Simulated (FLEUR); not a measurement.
**Energy of Sb along an even scaling of the cell**

System: Sb (P6₃/mmc, 2 atoms in the cell).
Method: Kohn-Sham DFT of a periodic cell, PBEsol, all-electron, no spin polarisation (FLEUR MaX-R8.1 (later development tree)).

The 7 runs differ only in the geometry, by an even scaling of the cell at fixed fractional positions. The structure derives from a Materials Project entry.

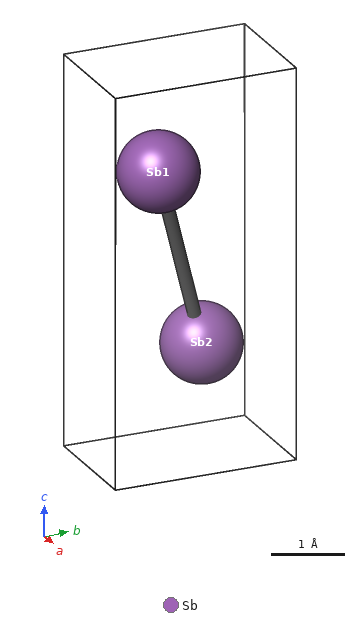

Figure 1. The structure of run 4 (ball-and-stick view of the cell of the calculation, seen slightly off an axis; atoms are numbered from 1 in the order of the input). An atom can appear more than once, as a periodic image.

**Input of run 4**
```
<?xml version="1.0" encoding="UTF-8" standalone="no"?>
<fleurInput fleurInputVersion="0.39">
   <comment>
      Sb                                                                                                  
   </comment>
   <calculationSetup>
      <cutoffs Kmax="4.1" Gmax="12.7" GmaxXC="12.7" numbands="0"/>
      <scfLoop itmax="60" minDistance="0.00001" maxIterBroyd="15" imix="Anderson" alpha="0.05" precondParam="0.0" spinf="2.0" sdNocoIR="T"/>
      <coreElectrons ctail="T" frcor="F" kcrel="0" coretail_lmax="0"/>
      <xcFunctional name="PBEs" relativisticCorrections="F"/>
      <magnetism jspins="1"/>
      <soc l_soc="F" theta="0.0" phi="0.0" spav="F"/>
      <expertModes spex="0" secvar="F"/>
      <geometryOptimization l_f="T" forcealpha="1.0" forcemix="BFGS" epsdisp="0.0005" epsforce="0.0002"/>
      <ldaU l_linMix="F" mixParam="0.05" spinf="1.0"/>
   </calculationSetup>
   <cell>
      <bzIntegration valenceElectrons="42.0" mode="hist" fermiSmearingEnergy="0.00183747">
         <kPointListSelection listName="default-1"/>
         <!-- k-points included here -->
         <xi:include xmlns:xi="http://www.w3.org/2001/XInclude" href="kpts.xml"> </xi:include>
      </bzIntegration>
      <!-- symmetry operations included here -->
      <xi:include xmlns:xi="http://www.w3.org/2001/XInclude" href="sym.xml"> </xi:include>
      <bulkLattice scale="1.0">
         <bravaisMatrix>
            <row-1>    6.3391475472460419     0.0000000000000000     0.0000000000000000</row-1>
            <row-2>   -3.1695737736230210     5.4898628142036516     0.0000000000000000</row-2>
            <row-3>    0.0000000000000000     0.0000000000000000    10.3371054860639173</row-3>
         </bravaisMatrix>
      </bulkLattice>
   </cell>
   <atomSpecies>
      <species name="Antimony (Sb)" element="Sb" atomicNumber="51">
         <mtSphere radius="2.66" gridPoints="879" logIncrement="0.015"/>
         <atomicCutoffs lmax="10" lnonsphr="10"/>
         <electronConfig flipSpins="F">
            <coreConfig>(1s1/2) (2s1/2) (2p1/2) (2p3/2) (3s1/2) (3p1/2) (3p3/2) (4s1/2) (3d3/2) (3d5/2)</coreConfig>
            <valenceConfig>(4p1/2) (4p3/2) (5s1/2) (4d3/2) (4d5/2) (5p1/2) (5p3/2)</valenceConfig>
            <stateOccupation state="(5p1/2)" spinUp="0.500000" spinDown="0.500000"/>
            <stateOccupation state="(5p3/2)" spinUp="1.000000" spinDown="1.000000"/>
         </electronConfig>
         <energyParameters s="5" p="5" d="5" f="4"/>
         <lo type="SCLO" l="1" n="4" eDeriv="0"/>
         <lo type="SCLO" l="1" n="4" eDeriv="1"/>
         <lo type="SCLO" l="2" n="4" eDeriv="0"/>
         <lo type="SCLO" l="2" n="4" eDeriv="1"/>
         <lo type="SCLO" l="0" n="5" eDeriv="2"/>
         <lo type="SCLO" l="3" n="4" eDeriv="2"/>
      </species>
   </atomSpecies>
   <atomGroups>
      <atomGroup species="Antimony (Sb)">
         <relPos label="                   1">-1.000/3.000 1.000/3.000 -1.000/4.000</relPos>
         <relPos label="                   2">1.000/3.000 -1.000/3.000 1.000/4.000</relPos>
         <force calculate="T" relaxXYZ="TTT"/>
      </atomGroup>
   </atomGroups>
   <output dos="F" band="F" slice="F">
      <checks vchk="F" cdinf="F"/>
      <bandDOS minEnergy="-.5*Htr" maxEnergy="0.5*Htr" sigma="0.015" storeEVData="T"/>
      <vacuumDOS vacdos="F" integ="F" star="F" nstars="0" locx1="0.0" locy1="0.0" locx2="0.0" locy2="0.0" nstm="0" tworkf="0.0"/>
      <unfoldingBand unfoldBand="F" supercellX="1" supercellY="1" supercellZ="1"/>
      <plotting iplot="0" polar="F">
         <plot TwoD="T" vec1="  1.0  0.0  0.0" vec2="  0.0  1.0  0.0" vec3="  0.0  0.0  1.0" zero="  0.0  0.0  0.0" file="plot"/>
      </plotting>
      <chargeDensitySlicing numkpt="0" minEigenval="0.0" maxEigenval="0.0" nnne="0" pallst="F"/>
      <specialOutput eonly="F"/>
      <moessbauerParams electricFieldGradient="T" isomerShift="T" coreHyperfine="T" valenceHyperfine="T"/>
      <magneticCircularDichroism mcd="F" energyLo="-10.0" energyUp="0.0"/>
   </output>
  <!-- We include the file relax.xml here to enable relaxations (see documentation) -->
  <xi:include xmlns:xi="http://www.w3.org/2001/XInclude" href="relax.xml"> <xi:fallback/> </xi:include>
</fleurInput>
```

Command:
```bash
inpgen -f crystal.txt -profile fastHighL; fleur_MPI
```

Run 6 has the same physical settings and fractional positions; its lattice vectors (Å) are:
```
   3.398676    0.000000    0.000000
  -1.699338    2.943340    0.000000
   0.000000    0.000000    5.542145
```

**Results, with one run withheld**

| run | volume per atom (Å³) | free energy per atom, from the lowest run given (meV) |
| --- | --- | --- |
| 1 | 25.055 | 7.31 |
| 2 | 25.588 | 1.16 |
| 3 | 26.121 | 0.00 |
| 4 | 26.654 | 3.22 |
| 5 | 27.187 | 10.38 |
| 6 | 27.720 | ? |
| 7 | 28.253 | 35.12 |

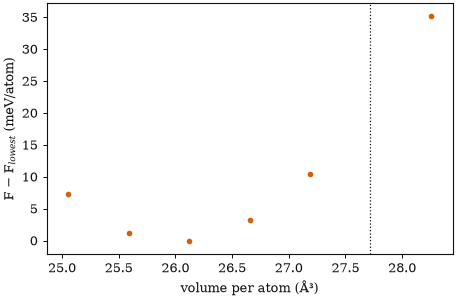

Figure 2. Free energy per atom of the runs given; the dotted line marks run 6.

What should run 6 give?

A cubic polynomial in V^(−2/3) (the Birch–Murnaghan form), fitted to the 6 runs given, misses them by at most 0.02 meV per atom. With x = V^(−2/3) − 0.11267 Å⁻², it reads F = 1.4225 − 2418.6 x + 9.295e+05 x² + 9.9694e+05 x³ (meV per atom). At run 6 it gives 21.15 meV per atom, and the run itself gives 21.12. The fit has its minimum at 25.991 Å³ per atom, where V d²F/dV² gives 66.4 GPa. Cell shape and fractional positions are held, so this is the stiffness under even scaling; the relaxed bulk modulus wasn't computed.

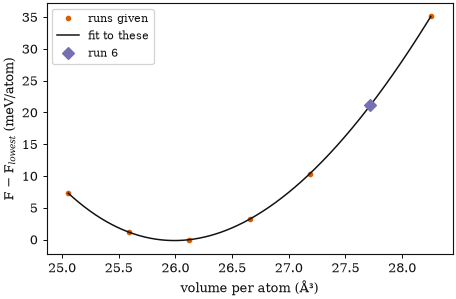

Figure 3. The fit and the withheld run.

**Output (run 6)**
```
Welcome to FLEUR        (www.flapw.de)
      MaX-Release 8.1          (www.max-centre.eu)

 ========== k-point set info ==========
 Selected k-point list: default-1
 k-point list type: mesh
 9 x 9 x 5
 Number of k points: 36

 ------------Calculation Setup---------------------------
 Number of MPI-tasks      :            1
 Number of PE/node        :            1
 Number of OMP-threads    :            1
 Most efficient MPI parallelization for:
           1           2           3           4           6           9          12          18          36
 Additional eigenvalue parallelization possible
 Number of basis functions:          536
 Approximate size of matrices (H+S) per k-point:         0.004 GB
 --------------------------------------------------------

 Iteration:     1   Distance:       4.68096711 me/bohr^3

 Iteration:     2   Distance:       4.37812316 me/bohr^3

 Iteration:     3   Distance:       1.30849771 me/bohr^3

 Iteration:     4   Distance:       0.12524385 me/bohr^3

 Iteration:     5   Distance:       0.11258839 me/bohr^3

 Iteration:     6   Distance:       0.01016416 me/bohr^3

 Iteration:     7   Distance:       0.00264285 me/bohr^3

 Iteration:     8   Distance:       0.00183642 me/bohr^3

 Iteration:     9   Distance:       0.00008162 me/bohr^3

 Iteration:    10   Distance:       0.00005245 me/bohr^3

 Iteration:    11   Distance:       0.00002379 me/bohr^3

 Iteration:    12   Distance:       0.00000096 me/bohr^3

 ********************************************************************
 Run finished successfully
 Stop message:
   all done
 ********************************************************************
```

Wall times with 2 atoms in the input: PBEsol equation of state (6 runs), 37 to 43 s each; PBEsol single point, 61 s. They ran on one thread of Arm Neoverse V1. Each time covers all that its run computed. The hosts were shared with other jobs, which can slow a run.
